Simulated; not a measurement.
# H$_{2}$: single-point calculation

- system: H$_{2}$
- method: RKS PBE0-D4/def2-TZVPP

The geometry comes from this level: PBE0-D4/def2-TZVP.

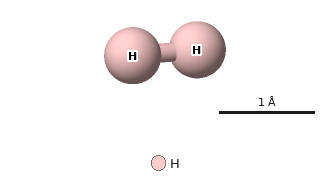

Fig. 1: The input geometry (ball-and-stick view, seen at an oblique angle).

**Input**
```yaml
crystal:
  periodic: [false, false, false]
  atoms:
    - {symbol: H, position_ang: [0.680328, -2.999985, 0.239191]}
    - {symbol: H, position_ang: [0.917045, -2.328436, 0.462210]}
basis:
  gaussian: {orbitals: def2-TZVPP}
hamiltonian: {xc: pbe0, dispersion: d4}
output: {orbitals: {seedname: orbitals}}
```

Launched with:
```bash
dft run in.yaml --threads 4 --pin off --events-out ev --progress --plain --max-ram 9574MiB
```

**The program's output**
```
Functional definition: PBE0
  name "PBE0"
  cite "Adamo & Barone, J. Chem. Phys. 110, 6158 (1999) doi:10.1063/1.478522"
  cite "Perdew, Burke & Ernzerhof, Phys. Rev. Lett. 77, 3865 (1996) doi:10.1103/PhysRevLett.77.3865"
  parent pbe
  parameter a = 0.25
  parameter kappa = 0.804
  parameter beta = 0.06672455060314922
  exchange = (1 - a)*pbe_x(kappa = kappa, mu = beta*pi^2/3) + a*exact_x
  correlation = pbe_c(beta = beta)
118 factors; their error is unknown
mean field evaluation 1: about -31.7065 eV, gradient 5.4e0 eV
mean field evaluation 2: about -31.7951 eV, gradient 8.1e-1 eV
mean field evaluation 4: about -31.7961 eV, gradient 1.1e-1 eV
mean field evaluation 8: about -31.7961 eV, gradient 5.5e-5 eV
mean field -31.79610772 eV, -1.1684854066 hartree, gradient 5.5e-5 eV, S^2 0.000000; 0 other end points of the search recorded, 0 dependent functions left out
reference -31.79612371 eV, -1.1684859942 hartree; 1, 1 occupied and 27, 27 virtual orbitals, 118 factors
Total energy: -31.79773026 eV, -1.1685450340 hartree
```

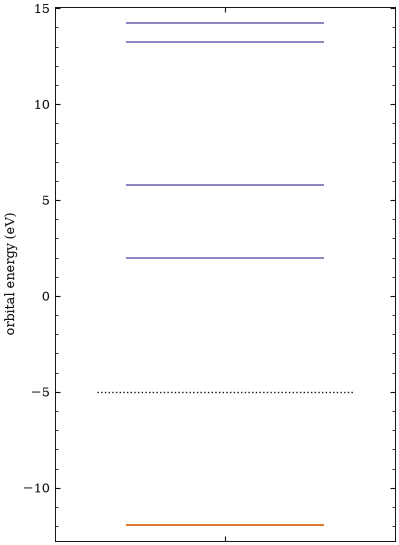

Fig. 2: Orbital energies near the frontier; the dotted line parts filled from empty levels, and levels within 0.02 eV of each other stand side by side. Highest filled −11.97 eV, lowest empty 1.98 eV, 13.95 eV apart.

**Results in brief**

- outcome: converged
- total energy: −31.7977 eV
- mean-field energy: −31.7961 eV
- dispersion energy: −0.0016 eV
- SCF solution under orbital rotations: stable
- HOMO: −11.97 eV
- LUMO: 1.98 eV
- hardware: 4 threads of AMD EPYC, 31 GiB of memory available, shared host
- peak memory: 0.43 GiB

The PBE0-D4/def2-TZVPP run behind this (2 atoms in its input) took 0.1 s (wall time) on 4 threads of AMD EPYC 7R43. The machine was shared, so the time is rough. The program was a development build.
